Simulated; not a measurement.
## Single-point calculation, with input and output: MoTe₂

MoTe₂ (12 atoms in the cell), computed with DFT PBEsol, scalar-relativistic, plane waves, PAW, no spin polarisation.

The structure derives from a Materials Project entry. Figures and captions count atoms from 1; the log counts them from 0 in places.

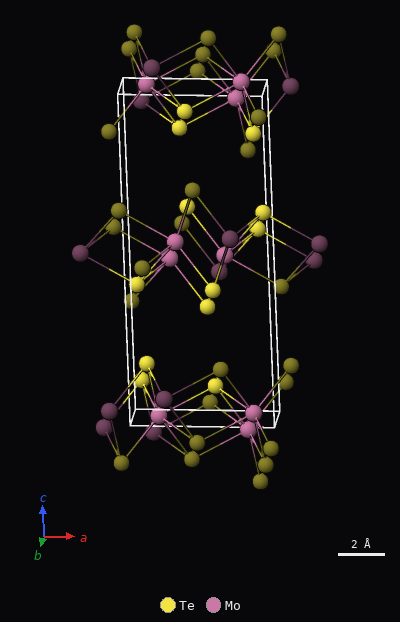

Fig. 1: The input geometry (ball-and-stick view of the cell of the calculation, seen at an oblique angle; neighbours outside the cell are drawn fainter).

### Input file
```yaml
crystal:
  lattice:
    - [6.3464495577, 0.0, 0.0]
    - [0.0, 3.49421554, 0.0]
    - [-0.5490254083, 0.0, 14.8561586148]
  atoms:
    - { symbol: Te, position: [0.41934698, 0.0, 0.90115399] }
    - { symbol: Te, position: [0.58109276, 0.5, 0.09854983] }
    - { symbol: Te, position: [0.90945389, 0.5, 0.86175202] }
    - { symbol: Te, position: [0.09104745, 0.0, 0.13792275] }
    - { symbol: Te, position: [0.43253951, 0.5, 0.63827401] }
    - { symbol: Te, position: [0.56720469, 0.0, 0.36206281] }
    - { symbol: Te, position: [0.93626097, 0.0, 0.59892358] }
    - { symbol: Te, position: [0.06308657, 0.5, 0.40139181] }
    - { symbol: Mo, position: [0.81900395, 0.0, 0.99308972] }
    - { symbol: Mo, position: [0.1814915, 0.5, 0.00653163] }
    - { symbol: Mo, position: [0.6797845, 0.5, 0.49352002] }
    - { symbol: Mo, position: [0.31968622, 0.0, 0.50682682] }
basis:
  ecutwfc: 420
kpoints:
  mp_grid: { grid: [4, 6, 2] }
hamiltonian:
  xc: pbesol
scf:
  occupations: { method: gaussian, width: 0.1 }
output:
  forces: true
  stress: true
  eigenvalues: true
```

Machine: 2 threads of Intel Xeon (Granite Rapids), 32 GiB of memory available, shared host.

Run as:
```bash
dft run input.yaml --threads 2 --pin off --max-ram 5120MiB --backend cpu --events-out ev --progress --plain --runs-dir out
```

### Log
```
Engine: dft, x86_64-unknown-linux-gnu
Pseudopotentials: kind: paw
Pseudopotential: Te, paw, valence charge 16, recommended cutoff 420 eV (normal), Te.paw
Pseudopotential: Mo, paw, valence charge 14, recommended cutoff 420 eV (normal), Mo.paw
Functional definition: PBEsol
  exchange = pbesol_x
  correlation = pbesol_c
Crystal: 12 atoms, lattice volume = 329.448 Å³
Basis set: ecut = 420 eV, 6429 PW (Γ), exchange–correlation on 90×48×200 points (8 copies of the dense FFT grid, shifted against one another)
Bands: 111, of which v1, the nominal top of the filled ones, is band 92 counted from 1 (91 counted from 0)
Symmetry: 2 space group operations
Space group: Pm (ITA 6), of the structure as read, at distance tolerance 6.9e-5 Å
k-points: 24 of 48 (time reversal used)
Non-local potential: Te, projectors of the file, l = 0: 2, l = 1: 2, l = 2: 2, l = 3: 2
Non-local potential: Mo, projectors of the file, l = 0: 3, l = 1: 2, l = 2: 2, l = 3: 1
PAW form: soft (Blöchl's): semilocal exchange-correlation on the pseudo side does not see the compensation charge
PAW frozen core: Te, regenerated for the run's functional, and the local potential with it (the file was generated under x = pbe(κ = 0.804, μ = 0.2195149727645171), c = pbe(β = 0.06672455060314922))
PAW frozen core: Mo, regenerated for the run's functional, and the local potential with it (the file was generated under x = pbe(κ = 0.804, μ = 0.2195149727645171), c = pbe(β = 0.06672455060314922))
PAW one-centre angular grid: Te, 590 points (default); XC on 64 Gauss nodes
PAW one-centre angular grid: Mo, 590 points (default); XC on 64 Gauss nodes
Initial density: superposition of atomic densities (neutral atoms: chi_scale 0, normalization atom), corrected by the library's trained network
Initial wavefunctions: pseudopotential atomic-orbital guess
Functional: x = pbesol(κ = 0.804, μ = 0.12345679012345678), c = pbesol(β = 0.046)
SCF iter   1: F=—  HF=-74805.073757 eV  |F-HF|=—  |Δ(HF+E_count)|=         —  Δρ=6.93e-3  dr2=2.90e-1  ethr=1.77e-3  ⟨swp⟩=6.6  Hψ=9949  notcnv=0  defer=1
preconditioner: auto → LDOS  [metal: Δε(μ)=0.059 eV  Ē_g=7.126 eV  σ=0.100 eV  W_gap=0.32  n_scr=92 (ndim 8)  ℏωp=17.4 eV  f_vac=0.086  D(μ)=2.32/eV (n_scr^D=10)  β→1.0]
SCF iter   2: F=—  HF=-74805.236148 eV  |F-HF|=—  |Δ(HF+E_count)|=   1.62e-1  Δρ=1.23e-2  dr2=1.76e0  ethr=1.57e-4  ⟨swp⟩=2.3  Hψ=4402  notcnv=0  defer=294
SCF iter   3: F=—  HF=-74805.059177 eV  |F-HF|=—  |Δ(HF+E_count)|=   1.77e-1  Δρ=1.48e-3  dr2=2.88e-2  ethr=1.57e-4  ⟨swp⟩=2.0  Hψ=3204  notcnv=0  defer=294
SCF iter   4: F=—  HF=-74805.055201 eV  |F-HF|=—  |Δ(HF+E_count)|=   3.98e-3  Δρ=4.03e-4  dr2=1.10e-3  ethr=1.57e-5  ⟨swp⟩=2.6  Hψ=4162  notcnv=0  defer=243
SCF iter   5: F=—  HF=-74805.054902 eV  |F-HF|=—  |Δ(HF+E_count)|=   2.99e-4  Δρ=7.56e-5  dr2=3.01e-5  ethr=6.00e-7  ⟨swp⟩=2.0  Hψ=4204  notcnv=0  defer=243
SCF iter   6: F=—  HF=-74805.054725 eV  |F-HF|=—  |Δ(HF+E_count)|=   1.77e-4  Δρ=2.06e-5  dr2=3.46e-6  ethr=1.63e-8  ⟨swp⟩=2.0  Hψ=4239  notcnv=0  defer=206
SCF iter   7: F=—  HF=-74805.054725 eV  |F-HF|=—  |Δ(HF+E_count)|=   3.52e-7  Δρ=1.37e-5  dr2=2.38e-6  ethr=1.88e-9  ⟨swp⟩=2.0  Hψ=3133  notcnv=0  defer=206
SCF iter   8: F=—  HF=-74805.054725 eV  |F-HF|=—  |Δ(HF+E_count)|=   1.06e-7  Δρ=4.26e-6  dr2=1.47e-7  ethr=1.29e-9  ⟨swp⟩=2.0  Hψ=2792  notcnv=0  defer=206
SCF iter   9: F=-74805.054725 eV  HF=-74805.054725 eV  |F-HF|=1.07e-8  |Δ(HF+E_count)|=   2.12e-9  Δρ=1.76e-6  dr2=2.02e-8  ethr=5.43e-11  ⟨swp⟩=10.3  Hψ=11472  notcnv=0
SCF 1 converged in 9 iterations: F = -74805.054725 eV  dr2 = 2.02e-8
  greatest PAW one-centre occupation: 0.999 electrons in one spin orbital (limit 2), on the Mo atom at site 9 (counted from 0), in its partial waves of l = 0
```

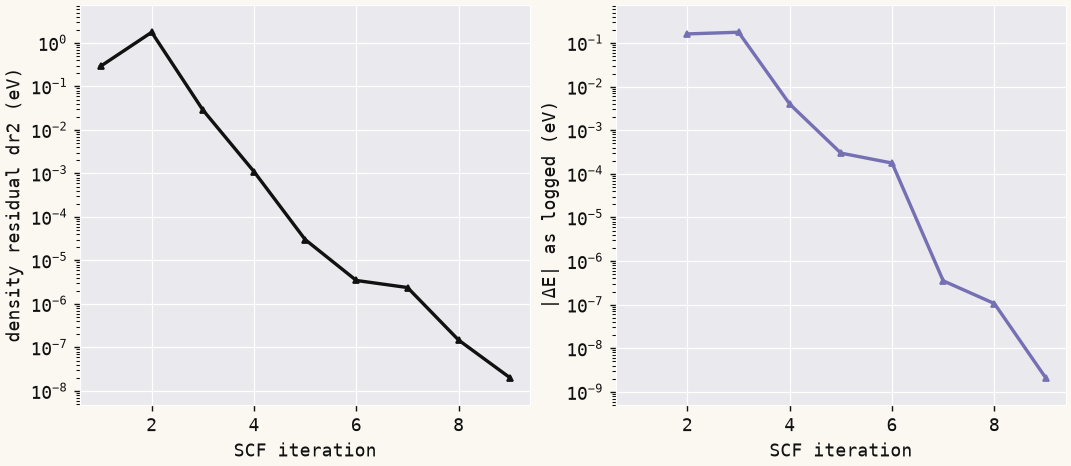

Fig. 2: Convergence of the self-consistent field: density residual dr2 and size of the energy change against the SCF iteration. The residual comes down, with one marked jump up, by a factor of about 6, at step 2.

```
SCF converged after 9 iterations
Free energy (F): -74805.054725 eV
Harris-Foulkes:  -74805.054725 eV  (|F-HF|=1.07e-8)
Internal energy: -74805.043084 eV  (E = F + TS)
E sigma→0 (E₀):  -74805.048905 eV
Entropy (-TS):   -0.011641 eV (-0.970 meV/atom)
Fermi energy:    10.912065 eV
--- Per-component energies (eV) ---
  E_band       = -2589.018891
  E_kinetic    = 3212.953363
  E_local      = -17893.122797  (includes V_loc(G=0)·N_el)
  E_nonlocal   = -1880.634295
  E_hartree    = 9673.114880
  E_xc         = -1716.869820
  E_vxc        = -1747.674592  (∫ρ·V_xc dr)
  E_paw        = -49255.999316  (= ΣΔE_a)
  E_vpaw       = -3626.768838  (= ΣTr[D̂ρ^β])
  E_aug_tail   = -0.001359  (compensation charges beyond the density's cutoff)
  E_ewald      = -16948.319459
  E_core_change = 3.835719  (= ΣΔE_core)
  E_smearing   = -0.011641  (= −TS)
  E_closure    = -0.000000  (closes the sum)
  Σ components = -74805.054725   (vs F -74805.054725, Δ=0.00e0)
--- Forces (eV/Å), atoms counted from 1 ---
  atom   1  Te     0.04579565    -0.00000000     0.22727504
  atom   2  Te    -0.04307506     0.00000000    -0.23257059
  atom   3  Te    -0.01199935    -0.00000000     0.15517133
  atom   4  Te     0.01134301     0.00000000    -0.16545873
  atom   5  Te    -0.01809857     0.00000000    -0.17111992
  atom   6  Te     0.00803797    -0.00000000     0.17329423
  atom   7  Te     0.04113487     0.00000000    -0.23422053
  atom   8  Te    -0.03236219    -0.00000000     0.23571942
  atom   9  Mo     0.04775112    -0.00000000     0.06298979
  atom  10  Mo    -0.04985723     0.00000000    -0.04740560
  atom  11  Mo    -0.04796728     0.00000000     0.05255336
  atom  12  Mo     0.04934125    -0.00000000    -0.05622869
  max |Σ_I F_I| component: 4.42e-5 eV/Å
--- Stress (GPa, compression-positive) ---
       -2.879726      -0.000000      -0.000066
       -0.000000      -3.425609       0.000000
       -0.000066       0.000000      -2.190240
  P = ⅓ Tr σ = -2.8319 GPa (-28.319 kbar)
--- Band table (eV; the first three rows and the last of 24) ---
  k-point 0: bands = ["-50.0341", "-50.0246", "-49.9749", "-49.9656", "-25.9285", "-25.9209", "-25.9181", "-25.9115", "-25.9110", "-25.9104", "-25.9009", "-25.9003", "-25.8836", "-25.8765", "-25.8731", "-25.8675", "-25.8659", "-25.8570", "-25.8535", "-25.8437", "-25.8430", "-25.8414", "-25.8329", "-25.8306", "-25.7872", "-25.7841", "-25.7787", "-25.7756", "-25.7717", "-25.7695", "-25.7633", "-25.7611", "-25.7296", "-25.7210", "-25.7187", "-25.7101", "-25.6845", "-25.6771", "-25.6757", "-25.6685", "-25.6684", "-25.6644", "-25.6597", "-25.6556", "-24.2922", "-24.2826", "-24.2247", "-24.2157", "-24.1834", "-24.1741", "-24.0613", "-24.0527", "-24.0153", "-24.0057", "-23.8678", "-23.8584", "-1.9757", "-1.8445", "-1.0539", "-0.8391", "-0.1796", "-0.0949", "0.0249", "0.1259", "5.2360", "5.3818", "5.5725", "6.1433", "6.3188", "6.3738", "6.9194", "6.9551", "7.8336", "8.4021", "8.4353", "8.5415", "8.5459", "8.5524", "8.6014", "9.0626", "9.2330", "9.2539", "9.5551", "9.7737", "9.9998", "10.2614", "10.2959", "10.3021", "10.5786", "10.7698", "10.9541", "11.0481", "11.5038", "11.6764", "11.9626", "11.9938", "12.2522", "12.7422", "12.8853", "13.0631", "13.1498", "13.4150", "13.9944", "14.1099", "14.2088", "14.2480", "14.3260", "14.3950", "15.3972", "15.5453", "15.6968"]
  k-point 1: bands = ["-50.0341", "-50.0246", "-49.9749", "-49.9656", "-25.9285", "-25.9209", "-25.9181", "-25.9115", "-25.9110", "-25.9104", "-25.9009", "-25.9003", "-25.8836", "-25.8765", "-25.8731", "-25.8675", "-25.8659", "-25.8570", "-25.8535", "-25.8437", "-25.8430", "-25.8414", "-25.8329", "-25.8306", "-25.7872", "-25.7841", "-25.7787", "-25.7756", "-25.7717", "-25.7695", "-25.7633", "-25.7611", "-25.7296", "-25.7210", "-25.7187", "-25.7101", "-25.6845", "-25.6771", "-25.6757", "-25.6685", "-25.6684", "-25.6644", "-25.6597", "-25.6556", "-24.2922", "-24.2826", "-24.2247", "-24.2157", "-24.1834", "-24.1741", "-24.0613", "-24.0527", "-24.0153", "-24.0057", "-23.8678", "-23.8584", "-1.9206", "-1.9128", "-0.9449", "-0.9349", "-0.1560", "-0.1487", "0.0873", "0.0929", "5.2972", "5.3075", "5.8589", "5.8667", "6.2417", "6.2689", "6.9985", "7.0390", "8.1365", "8.1659", "8.4153", "8.4215", "8.5439", "8.5500", "8.8743", "8.8988", "9.2323", "9.2785", "9.5811", "9.6109", "10.1583", "10.1622", "10.2770", "10.2889", "10.7151", "10.7207", "10.9970", "11.0000", "11.5532", "11.5770", "11.9750", "11.9820", "12.5487", "12.6106", "12.9560", "12.9878", "13.0998", "13.1080", "14.1961", "14.2113", "14.2328", "14.2349", "14.2866", "14.2880", "15.5828", "15.7380", "15.7993"]
  k-point 2: bands = ["-50.0288", "-50.0194", "-49.9776", "-49.9682", "-25.9242", "-25.9158", "-25.9139", "-25.9134", "-25.9120", "-25.9053", "-25.9028", "-25.9014", "-25.8855", "-25.8791", "-25.8751", "-25.8685", "-25.8661", "-25.8556", "-25.8540", "-25.8441", "-25.8435", "-25.8420", "-25.8333", "-25.8312", "-25.7818", "-25.7790", "-25.7741", "-25.7733", "-25.7720", "-25.7706", "-25.7657", "-25.7636", "-25.7306", "-25.7220", "-25.7213", "-25.7127", "-25.6842", "-25.6775", "-25.6754", "-25.6687", "-25.6678", "-25.6640", "-25.6590", "-25.6552", "-24.2909", "-24.2813", "-24.2561", "-24.2471", "-24.1684", "-24.1590", "-24.0851", "-24.0763", "-24.0006", "-23.9911", "-23.8711", "-23.8617", "-1.6741", "-1.5441", "-0.8595", "-0.6589", "-0.0447", "0.0292", "0.2104", "0.3020", "5.5421", "5.6753", "5.8863", "6.2625", "6.4564", "6.6568", "6.9855", "7.0801", "7.6902", "7.8442", "7.9177", "8.0825", "8.3270", "8.4058", "8.4383", "8.5355", "9.1566", "9.1956", "9.2194", "9.5747", "9.5765", "9.7274", "9.9599", "9.9673", "10.3432", "10.3635", "10.5852", "10.7224", "10.9760", "10.9869", "12.0901", "12.1194", "12.4981", "12.7662", "12.8065", "12.8568", "12.9101", "12.9673", "13.0269", "13.2113", "13.6789", "13.8762", "14.1454", "14.2450", "15.7086", "15.7987", "16.3185"]
  k-point 23: bands = ["-49.9994", "-49.9993", "-49.9899", "-49.9899", "-25.9231", "-25.9231", "-25.9125", "-25.9124", "-25.9011", "-25.9010", "-25.8907", "-25.8907", "-25.8894", "-25.8894", "-25.8789", "-25.8789", "-25.8592", "-25.8591", "-25.8486", "-25.8485", "-25.8435", "-25.8434", "-25.8327", "-25.8326", "-25.7797", "-25.7794", "-25.7712", "-25.7711", "-25.7641", "-25.7639", "-25.7556", "-25.7555", "-25.7314", "-25.7310", "-25.7227", "-25.7225", "-25.6806", "-25.6802", "-25.6718", "-25.6715", "-25.6643", "-25.6639", "-25.6555", "-25.6552", "-24.3397", "-24.3393", "-24.3304", "-24.3303", "-24.1112", "-24.1111", "-24.1018", "-24.1018", "-23.9272", "-23.9271", "-23.9179", "-23.9178", "0.0074", "0.0079", "0.0343", "0.0351", "0.4065", "0.4075", "0.4187", "0.4198", "5.1900", "5.1905", "5.2107", "5.2111", "6.2181", "6.2191", "6.2515", "6.2523", "7.5274", "7.5283", "7.6186", "7.6201", "8.4735", "8.4748", "8.4958", "8.4972", "8.6387", "8.6396", "8.6674", "8.6682", "9.1908", "9.1910", "9.2084", "9.2089", "10.0028", "10.0029", "10.0331", "10.0334", "11.9511", "11.9521", "11.9619", "11.9622", "12.7138", "12.7147", "12.7493", "12.7498", "13.1787", "13.1796", "13.2236", "13.2237", "14.2769", "14.2790", "14.3129", "14.3142", "15.4050", "15.4060", "15.5002"]
```

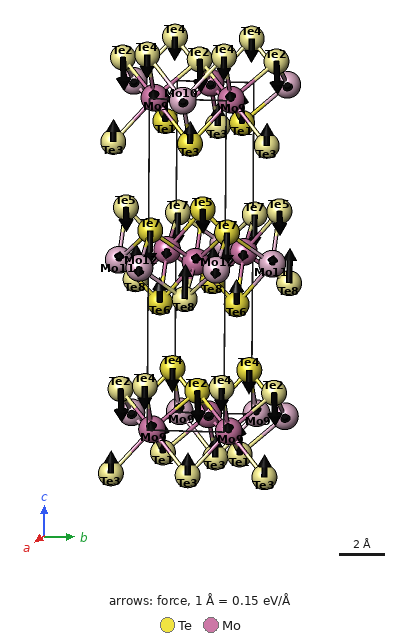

Fig. 3: Forces on the atoms as black arrows (ball-and-stick view of the cell of the calculation, seen slightly off an axis; neighbours outside the cell are drawn fainter; atoms are numbered from 1 in the order of the input). The largest act on Te2, Te7, Te8 (0.24 eV/Å); Te1 (0.23 eV/Å); Te5, Te6 (0.17 eV/Å); Te4 (0.17 eV/Å), among others. The geometry is not a stationary point of this energy.

### Results in brief

| quantity | value |
| --- | --- |
| outcome | converged |
| space group (tolerance 0.01 Å) | Pm (6) |
| electrons treated | 184 |
| free energy | −74805.0547 eV |
| Fermi energy | 10.912 eV |
| gap on the k-point mesh | none (metallic) |
| pressure | −2.83 GPa |
| largest force (length of the vector) | 0.238 eV/Å |
| wall time | 19 s (CPU time 37 s) |
| peak memory | 1.1 GiB |
